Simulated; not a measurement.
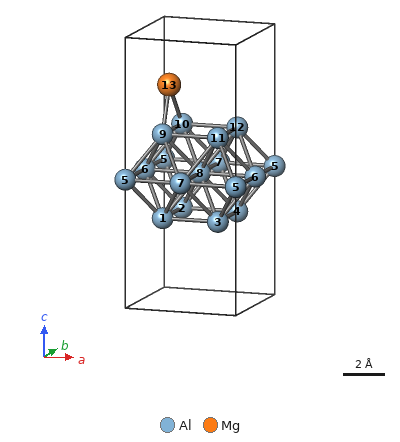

Fig. 1: The starting structure (ball-and-stick view of the cell of the calculation, with the vacuum cut short, seen slightly off an axis; atoms are numbered from 1 in the order of the input). An atom can appear more than once, as a periodic image. Near neighbours in the periodic cell (some may lie outside the picture): Al has 8 Al at 2.86 to 2.91 Å; Al has 12 Al at 2.86 to 2.91 Å; Al has 8 Al at 2.86 to 2.91 Å and 1 Mg at 2.48 to 2.98 Å; Mg has 2 Al at 2.48 to 2.98 Å.

## Geometry relaxation of MgAl₁₂ (part 1 of 2)

MgAl₁₂ (slab, 13 atoms in the cell), computed with DFT PBE, scalar-relativistic, plane waves, PAW, no spin polarisation.

The structure derives from an entry of the Crystallography Open Database. The input holds or restrains some coordinates. Forces given for the steps count only the free coordinates. Figures and captions count atoms from 1; the log counts them from 0 in places.

## The input
```yaml
crystal:
  lattice:
    - [5.7143028096, 0.0, 0.0]
    - [0.0, 5.7143028096, 0.0]
    - [0.0, 0.0, 19.6750228448]
  atoms:
    - { symbol: Al, position: [0.25, 0.25, 0.2033034488] }
    - { symbol: Al, position: [0.25, 0.75, 0.2033034488] }
    - { symbol: Al, position: [0.75, 0.25, 0.2033034488] }
    - { symbol: Al, position: [0.75, 0.75, 0.2033034488] }
    - { symbol: Al, position: [0.0, 0.0, 0.3092772439] }
    - { symbol: Al, position: [0.0, 0.5, 0.3092772439] }
    - { symbol: Al, position: [0.5, 0.0, 0.3092772439] }
    - { symbol: Al, position: [0.5, 0.5, 0.3092772439] }
    - { symbol: Al, position: [0.25, 0.25, 0.4155025846] }
    - { symbol: Al, position: [0.25, 0.75, 0.4155025846] }
    - { symbol: Al, position: [0.75, 0.25, 0.4155025846] }
    - { symbol: Al, position: [0.75, 0.75, 0.4155025846] }
    - { symbol: Mg, position: [0.25, 0.4166666667, 0.5318632562] }
basis:
  ecutwfc: 420
kpoints:
  mp_grid: { grid: [5, 5, 1] }
hamiltonian:
  xc: pbe
scf:
  occupations: { method: gaussian, width: 0.1 }
output:
  forces: true
  eigenvalues: true
  write_density: true
  write_potential: true
  elf: true
  volumetric_format: npy
relax:
  adjacent_minimum: "off"
  f_tol: 0.025
  max_steps: 30
  constraints: [{ sites: [0, 1, 2, 3, 4, 5, 6, 7] }, { sites: [12], fix: xy }]
efield:
  axis: 3
  dipole_correction: true
  ramp_width: 0.04
```

Command:
```bash
dft run input.yaml --threads 1 --pin off --max-ram 3072MiB --backend cpu --events-out ev --progress --plain --runs-dir out
```

## Log
```
Engine: dft, x86_64-unknown-linux-gnu
Pseudopotentials: kind: paw
Pseudopotential: Al, paw, valence charge 3, recommended cutoff 420 eV (normal), Al.paw
Pseudopotential: Mg, paw, valence charge 10, recommended cutoff 420 eV (normal), Mg.paw
Functional definition: PBE
  parameter kappa = 0.804
  parameter beta = 0.06672455060314922
  exchange = pbe_x(kappa = kappa, mu = beta*pi^2/3)
  correlation = pbe_c(beta = beta)
Crystal: 13 atoms, lattice volume = 642.454 Å³
Basis set: ecut = 420 eV, 12653 PW (Γ), exchange–correlation on 80×80×270 points (8 copies of the dense FFT grid, shifted against one another)
Bands: 36, of which v1, the nominal top of the filled ones, is band 23 counted from 1 (22 counted from 0)
Symmetry: 2 space group operations
Space group: Pm (ITA 6), of the structure as read, at distance tolerance 8.6e-5 Å
k-points: 9 of 25 (time reversal used)
Non-local potential: Al, projectors of the file, l = 0: 2, l = 1: 2, l = 2: 1
Non-local potential: Mg, projectors of the file, l = 0: 3, l = 1: 2, l = 2: 1
PAW form: soft (Blöchl's): semilocal exchange-correlation on the pseudo side does not see the compensation charge
PAW one-centre angular grid: Al, 110 points (default); XC on 64 Gauss nodes
PAW one-centre angular grid: Mg, 110 points (default); XC on 64 Gauss nodes
Initial density: superposition of atomic densities (neutral atoms: chi_scale 0, normalization atom), corrected by the library's trained network
Initial wavefunctions: pseudopotential atomic-orbital guess
Functional: x = pbe(κ = 0.804, μ = 0.2195149727645171), c = pbe(β = 0.06672455060314922)
SCF iter   1: F=—  HF=-8369.230406 eV  |F-HF|=—  |Δ(HF+E_count)|=         —  Δρ=1.32e-3  dr2=1.11e-1  ethr=1.77e-3  p=0.182 e·Å  D=5.13e-2 V/Å  ΔV_dip=-1.01 eV  dr2_dipole=5.24e-2  V_vac-E_F(+/−)=3.17/4.18 eV  ⟨swp⟩=17.9  Hψ=2387  notcnv=0
efield: sawtooth ramp at fractional position 0.8476 (placed from the atoms, in the widest stretch of the axis that holds none; the zero of the levels goes with the place), width 0.0400; the density the first Hamiltonian is built on has a dipole p = 0.182 e·Å; the dipole correction subtracts the counter field D = 5.13e-2 V/Å, which shifts the + side's vacuum level by -1.01 eV against the − side's; the planar-averaged density in the ramp window peaks in size at 1.6e-4 e/Å³
preconditioner: auto → LDOS  [insulator: Δε(μ)=0.195 eV  Ē_g=5.683 eV  σ=0.100 eV  W_gap=0.83  n_scr=66 (ndim 8)  ℏωp=9.0 eV  f_vac=0.472  D(μ)=1.52/eV (n_scr^D=4)  ε∞_Penn≈3.5  β→1.0]
SCF iter   2: F=—  HF=-8369.244063 eV  |F-HF|=—  |Δ(HF+E_count)|=   1.37e-2  Δρ=1.15e-3  dr2=2.26e-1  ethr=2.41e-4  p=0.155 e·Å  D=4.37e-2 V/Å  ΔV_dip=-0.86 eV  dr2_dipole=1.15e-1  V_vac-E_F(+/−)=3.33/4.19 eV  ⟨swp⟩=2.6  Hψ=552  notcnv=0  defer=34
SCF iter   3: F=—  HF=-8369.229619 eV  |F-HF|=—  |Δ(HF+E_count)|=   1.44e-2  Δρ=2.41e-4  dr2=5.14e-3  ethr=2.41e-4  p=0.180 e·Å  D=5.07e-2 V/Å  ΔV_dip=-1.00 eV  dr2_dipole=2.54e-3  V_vac-E_F(+/−)=3.29/4.29 eV  ⟨swp⟩=2.0  Hψ=314  notcnv=0  defer=34
SCF iter   4: F=—  HF=-8369.230714 eV  |F-HF|=—  |Δ(HF+E_count)|=   1.10e-3  Δρ=1.11e-4  dr2=7.18e-4  ethr=1.12e-5  p=0.178 e·Å  D=5.00e-2 V/Å  ΔV_dip=-0.98 eV  dr2_dipole=9.81e-5  V_vac-E_F(+/−)=3.31/4.30 eV  ⟨swp⟩=2.0  Hψ=415  notcnv=0  defer=16
SCF iter   5: F=—  HF=-8369.230673 eV  |F-HF|=—  |Δ(HF+E_count)|=   4.10e-5  Δρ=4.02e-5  dr2=6.74e-5  ethr=1.56e-6  p=0.177 e·Å  D=4.97e-2 V/Å  ΔV_dip=-0.98 eV  dr2_dipole=2.61e-5  V_vac-E_F(+/−)=3.32/4.30 eV  ⟨swp⟩=2.0  Hψ=365  notcnv=0  defer=16
SCF iter   6: F=—  HF=-8369.230675 eV  |F-HF|=—  |Δ(HF+E_count)|=   2.38e-6  Δρ=1.64e-5  dr2=1.88e-5  ethr=3.40e-8  p=0.177 e·Å  D=4.97e-2 V/Å  ΔV_dip=-0.98 eV  dr2_dipole=6.70e-6  V_vac-E_F(+/−)=3.32/4.30 eV  ⟨swp⟩=25.8  Hψ=3780  notcnv=0
SCF iter   7: F=-8369.230675 eV  HF=-8369.230676 eV  |F-HF|=1.34e-7  |Δ(HF+E_count)|=   6.04e-8  Δρ=4.19e-6  dr2=4.03e-7  ethr=3.40e-8  p=0.176 e·Å  D=4.97e-2 V/Å  ΔV_dip=-0.98 eV  dr2_dipole=7.05e-9  V_vac-E_F(+/−)=3.32/4.30 eV  ⟨swp⟩=15.1  Hψ=2750  notcnv=0
SCF 1 converged in 7 iterations: F = -8369.230675 eV  dr2 = 4.03e-7
  greatest PAW one-centre occupation: 1.000 electrons in one spin orbital (limit 2), on the Mg atom at site 12 (counted from 0), in its partial waves of l = 0
relax step   1: F+E_penalty+E_count = -8369.23067539 eV  Δ(F+E_penalty+E_count) = +0.000e0 eV  max|allowed force component| = 1.468e0 eV/Å  Δτ_max = 0.0000 Å  (7 SCF iters, dr2 threshold 1.56e-5 eV, accepted)
Initial density: handed on by an earlier stage of this run
Initial wavefunctions: those handed on with the density
iter 1 solved again at ethr=1.26e-4 eV; its pass at ethr=3.10e-3 eV (dr2=5.77e-2 eV) is discarded
SCF iter   1: F=—  HF=-8369.420687 eV  |F-HF|=—  |Δ(HF+E_count)|=         —  Δρ=1.78e-3  dr2=5.59e-2  ethr=1.26e-4  p=0.176 e·Å  D=4.97e-2 V/Å  ΔV_dip=-0.98 eV  dr2_dipole=9.31e-5  V_vac-E_F(+/−)=3.31/4.28 eV  ⟨swp⟩=1.7  Hψ=1311  notcnv=0  defer=46
efield: sawtooth ramp at fractional position 0.8476 (handed on by an earlier solve), width 0.0400; the density the first Hamiltonian is built on has a dipole p = 0.176 e·Å; the dipole correction subtracts the counter field D = 4.97e-2 V/Å, which shifts the + side's vacuum level by -0.98 eV against the − side's; the planar-averaged density in the ramp window peaks in size at 6.2e-6 e/Å³
preconditioner: auto → LDOS  [insulator: Δε(μ)=0.113 eV  Ē_g=5.704 eV  σ=0.100 eV  W_gap=0.57  n_scr=66 (ndim 8)  ℏωp=9.0 eV  f_vac=0.474  D(μ)=1.82/eV (n_scr^D=4)  ε∞_Penn≈3.5  β→1.0]
SCF iter   2: F=—  HF=-8369.425105 eV  |F-HF|=—  |Δ(HF+E_count)|=   4.42e-3  Δρ=1.53e-3  dr2=8.52e-2  ethr=1.21e-4  p=0.169 e·Å  D=4.76e-2 V/Å  ΔV_dip=-0.94 eV  dr2_dipole=9.13e-3  V_vac-E_F(+/−)=3.38/4.32 eV  ⟨swp⟩=3.1  Hψ=696  notcnv=0  defer=46
SCF iter   3: F=—  HF=-8369.406876 eV  |F-HF|=—  |Δ(HF+E_count)|=   1.82e-2  Δρ=2.83e-4  dr2=4.42e-3  ethr=1.21e-4  p=0.162 e·Å  D=4.55e-2 V/Å  ΔV_dip=-0.90 eV  dr2_dipole=1.12e-3  V_vac-E_F(+/−)=3.38/4.28 eV  ⟨swp⟩=2.0  Hψ=469  notcnv=0  defer=47
SCF iter   4: F=—  HF=-8369.406335 eV  |F-HF|=—  |Δ(HF+E_count)|=   5.40e-4  Δρ=9.30e-5  dr2=5.74e-4  ethr=9.62e-6  p=0.165 e·Å  D=4.64e-2 V/Å  ΔV_dip=-0.91 eV  dr2_dipole=1.67e-4  V_vac-E_F(+/−)=3.38/4.29 eV  ⟨swp⟩=2.2  Hψ=429  notcnv=0  defer=47
SCF iter   5: F=-8369.406236 eV  HF=-8369.406268 eV  |F-HF|=3.22e-5  |Δ(HF+E_count)|=   6.75e-5  Δρ=3.11e-5  dr2=3.87e-5  ethr=2.17e-7  p=0.164 e·Å  D=4.61e-2 V/Å  ΔV_dip=-0.91 eV  dr2_dipole=1.99e-6  V_vac-E_F(+/−)=3.38/4.29 eV  ⟨swp⟩=23.1  Hψ=3709  notcnv=0
SCF 2 converged in 5 iterations: F = -8369.406236 eV  dr2 = 3.87e-5
relax step   2: F+E_penalty+E_count = -8369.40623553 eV  Δ(F+E_penalty+E_count) = -1.756e-1 eV  max|allowed force component| = 2.274e-1 eV/Å  Δτ_max = 0.1964 Å  (5 SCF iters, dr2 threshold 1.00e-4 eV, accepted)
SCF iter   1: F=—  HF=-8369.418048 eV  |F-HF|=—  |Δ(HF+E_count)|=         —  Δρ=6.05e-4  dr2=6.59e-3  ethr=2.79e-4  p=0.164 e·Å  D=4.61e-2 V/Å  ΔV_dip=-0.91 eV  dr2_dipole=6.36e-5  V_vac-E_F(+/−)=3.40/4.31 eV  ⟨swp⟩=3.9  Hψ=863  notcnv=0  defer=39
efield: sawtooth ramp at fractional position 0.8476 (handed on by an earlier solve), width 0.0400; the density the first Hamiltonian is built on has a dipole p = 0.164 e·Å; the dipole correction subtracts the counter field D = 4.61e-2 V/Å, which shifts the + side's vacuum level by -0.91 eV against the − side's; the planar-averaged density in the ramp window peaks in size at 5.8e-6 e/Å³
preconditioner: auto → LDOS  [insulator: Δε(μ)=0.134 eV  Ē_g=5.682 eV  σ=0.100 eV  W_gap=0.66  n_scr=66 (ndim 8)  ℏωp=9.0 eV  f_vac=0.471  D(μ)=1.62/eV (n_scr^D=4)  ε∞_Penn≈3.5  β→1.0]
SCF iter   2: F=—  HF=-8369.419226 eV  |F-HF|=—  |Δ(HF+E_count)|=   1.18e-3  Δρ=5.00e-4  dr2=2.41e-2  ethr=1.43e-5  p=0.161 e·Å  D=4.53e-2 V/Å  ΔV_dip=-0.89 eV  dr2_dipole=5.99e-3  V_vac-E_F(+/−)=3.40/4.29 eV  ⟨swp⟩=2.9  Hψ=685  notcnv=0  defer=39
SCF iter   3: F=—  HF=-8369.417010 eV  |F-HF|=—  |Δ(HF+E_count)|=   2.22e-3  Δρ=1.24e-4  dr2=2.56e-3  ethr=1.43e-5  p=0.158 e·Å  D=4.46e-2 V/Å  ΔV_dip=-0.88 eV  dr2_dipole=1.18e-3  V_vac-E_F(+/−)=3.40/4.28 eV  ⟨swp⟩=2.0  Hψ=420  notcnv=0  defer=39
SCF iter   4: F=—  HF=-8369.417376 eV  |F-HF|=—  |Δ(HF+E_count)|=   3.66e-4  Δρ=3.99e-5  dr2=5.29e-5  ethr=5.56e-6  p=0.161 e·Å  D=4.53e-2 V/Å  ΔV_dip=-0.89 eV  dr2_dipole=8.72e-6  V_vac-E_F(+/−)=3.40/4.29 eV  ⟨swp⟩=1.6  Hψ=288  notcnv=0  defer=39
SCF iter   5: F=-8369.417361 eV  HF=-8369.417362 eV  |F-HF|=9.69e-7  |Δ(HF+E_count)|=   1.44e-5  Δρ=9.39e-6  dr2=1.75e-6  ethr=7.03e-9  p=0.160 e·Å  D=4.51e-2 V/Å  ΔV_dip=-0.89 eV  dr2_dipole=2.52e-8  V_vac-E_F(+/−)=3.40/4.29 eV  ⟨swp⟩=21.2  Hψ=3566  notcnv=0
SCF 3 converged in 5 iterations: F = -8369.417361 eV  dr2 = 1.75e-6
relax step   3: F+E_penalty+E_count = -8369.41736056 eV  Δ(F+E_penalty+E_count) = -1.113e-2 eV  max|allowed force component| = 7.047e-2 eV/Å  Δτ_max = 0.0577 Å  (5 SCF iters, dr2 threshold 3.23e-6 eV, accepted)
SCF iter   1: F=—  HF=-8369.418540 eV  |F-HF|=—  |Δ(HF+E_count)|=         —  Δρ=1.77e-4  dr2=6.96e-4  ethr=1.16e-5  p=0.160 e·Å  D=4.51e-2 V/Å  ΔV_dip=-0.89 eV  dr2_dipole=2.59e-5  V_vac-E_F(+/−)=3.40/4.28 eV  ⟨swp⟩=2.0  Hψ=704  notcnv=0  defer=52
efield: sawtooth ramp at fractional position 0.8476 (handed on by an earlier solve), width 0.0400; the density the first Hamiltonian is built on has a dipole p = 0.160 e·Å; the dipole correction subtracts the counter field D = 4.51e-2 V/Å, which shifts the + side's vacuum level by -0.89 eV against the − side's; the planar-averaged density in the ramp window peaks in size at 6.1e-6 e/Å³
preconditioner: auto → LDOS  [insulator: Δε(μ)=0.133 eV  Ē_g=5.690 eV  σ=0.100 eV  W_gap=0.65  n_scr=66 (ndim 8)  ℏωp=9.0 eV  f_vac=0.472  D(μ)=1.61/eV (n_scr^D=4)  ε∞_Penn≈3.5  β→1.0]
SCF iter   2: F=—  HF=-8369.418601 eV  |F-HF|=—  |Δ(HF+E_count)|=   6.09e-5  Δρ=1.66e-4  dr2=1.17e-3  ethr=1.51e-6  p=0.162 e·Å  D=4.56e-2 V/Å  ΔV_dip=-0.90 eV  dr2_dipole=6.80e-6  V_vac-E_F(+/−)=3.40/4.30 eV  ⟨swp⟩=3.0  Hψ=624  notcnv=0  defer=52
SCF iter   3: F=—  HF=-8369.418359 eV  |F-HF|=—  |Δ(HF+E_count)|=   2.42e-4  Δρ=2.65e-5  dr2=7.62e-5  ethr=1.51e-6  p=0.161 e·Å  D=4.53e-2 V/Å  ΔV_dip=-0.89 eV  dr2_dipole=3.91e-5  V_vac-E_F(+/−)=3.40/4.29 eV  ⟨swp⟩=2.0  Hψ=424  notcnv=0  defer=52
SCF iter   4: F=—  HF=-8369.418841 eV  |F-HF|=—  |Δ(HF+E_count)|=   4.82e-4  Δρ=1.22e-5  dr2=6.81e-6  ethr=1.66e-7  p=0.161 e·Å  D=4.52e-2 V/Å  ΔV_dip=-0.89 eV  dr2_dipole=2.32e-6  V_vac-E_F(+/−)=3.40/4.29 eV  ⟨swp⟩=2.0  Hψ=343  notcnv=0  defer=52
SCF iter   5: F=—  HF=-8369.418841 eV  |F-HF|=—  |Δ(HF+E_count)|=   5.65e-7  Δρ=3.34e-6  dr2=2.35e-7  ethr=1.48e-8  p=0.161 e·Å  D=4.52e-2 V/Å  ΔV_dip=-0.89 eV  dr2_dipole=4.15e-11  V_vac-E_F(+/−)=3.40/4.29 eV  ⟨swp⟩=2.0  Hψ=445  notcnv=0  defer=52
SCF iter   6: F=-8369.418841 eV  HF=-8369.418841 eV  |F-HF|=1.28e-8  |Δ(HF+E_count)|=   1.79e-8  Δρ=9.84e-7  dr2=2.91e-8  ethr=2.17e-10  p=0.161 e·Å  D=4.52e-2 V/Å  ΔV_dip=-0.89 eV  dr2_dipole=3.40e-9  V_vac-E_F(+/−)=3.40/4.29 eV  ⟨swp⟩=18.4  Hψ=2707  notcnv=0
SCF 4 converged in 6 iterations: F = -8369.418841 eV  dr2 = 2.91e-8
relax step   4: F+E_penalty+E_count = -8369.41884056 eV  Δ(F+E_penalty+E_count) = -1.480e-3 eV  max|allowed force component| = 7.666e-3 eV/Å  Δτ_max = 0.0199 Å  (6 SCF iters, accepted)
```

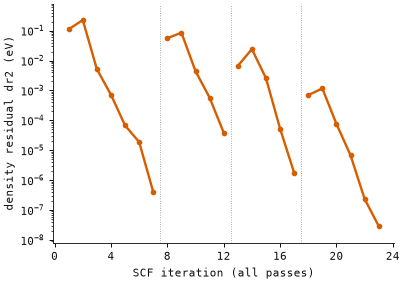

Fig. 2: Convergence of the self-consistent field: density residual dr2 against the SCF iteration. The dotted lines part the SCF passes of the relaxation: geometry steps, rejected trials and re-solves on a re-selected basis. The passes take 7, 5, 5 and 6 iterations.

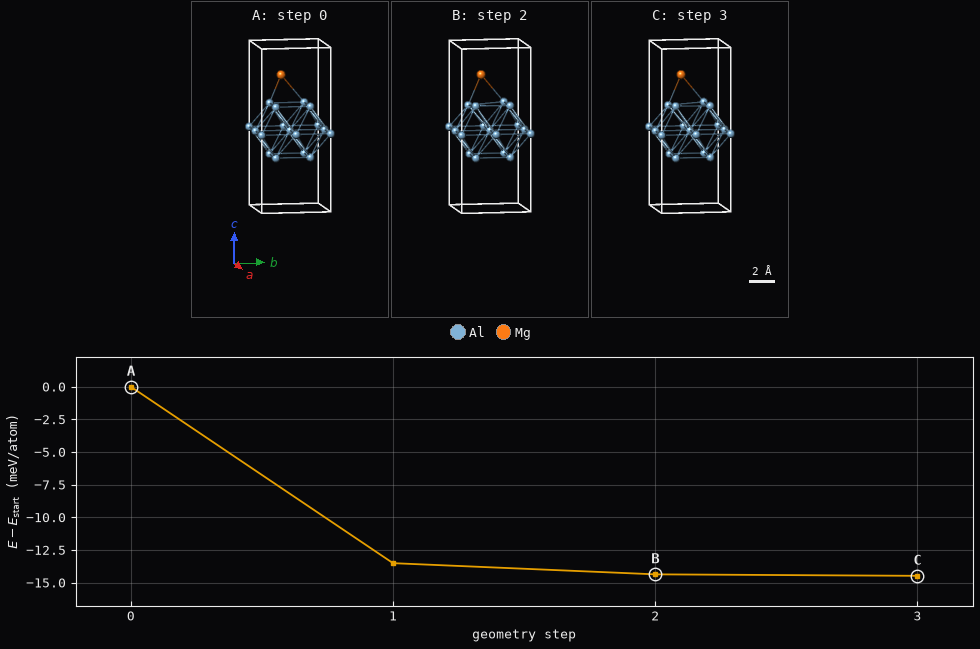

Fig. 3: Frames of the restrained relaxation (ball-and-stick view of the cell of the calculation, with the vacuum cut short, seen slightly off an axis) above the curves, on which the letters mark them (the first geometry is step 0 here and step 1 in the log).

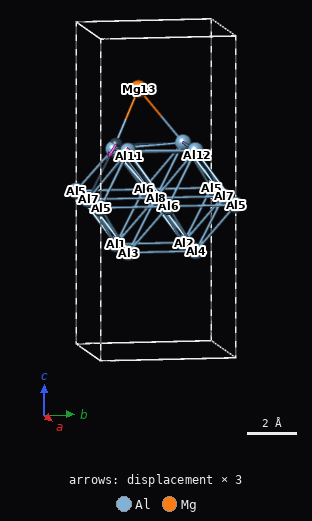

Fig. 4: Start (faint) and end (solid) with the displacements as pink arrows, magnified 3 times (ball-and-stick view of the cell of the calculation, with the vacuum cut short, seen slightly off an axis). The energy falls by 14.5 meV per atom in 3 geometry steps. Largest force component: 1.5 eV/Å at the start, 0.0077 eV/Å at the end. The largest move is that of Al9, 0.22 Å. By element the largest moves are Al 0.22 Å, Mg 0.02 Å. The cell doesn't change. Among the contacts that change: Al9–Mg13 2.480 → 2.710 Å, Al5–Al9 2.907 → 2.720 Å, Al9–Al10 2.857 → 2.951 Å, Al6–Al9 2.907 → 2.834 Å. (Atoms are counted from 1 in the order of the input.)

Cost: the PBE relaxation behind this (13 atoms in its input) took 45 s of wall time on one thread of Intel Xeon 6975P-C (Granite Rapids), with a peak memory of 0.72 GiB. The host was shared, so the time is rough. The program was a development build.
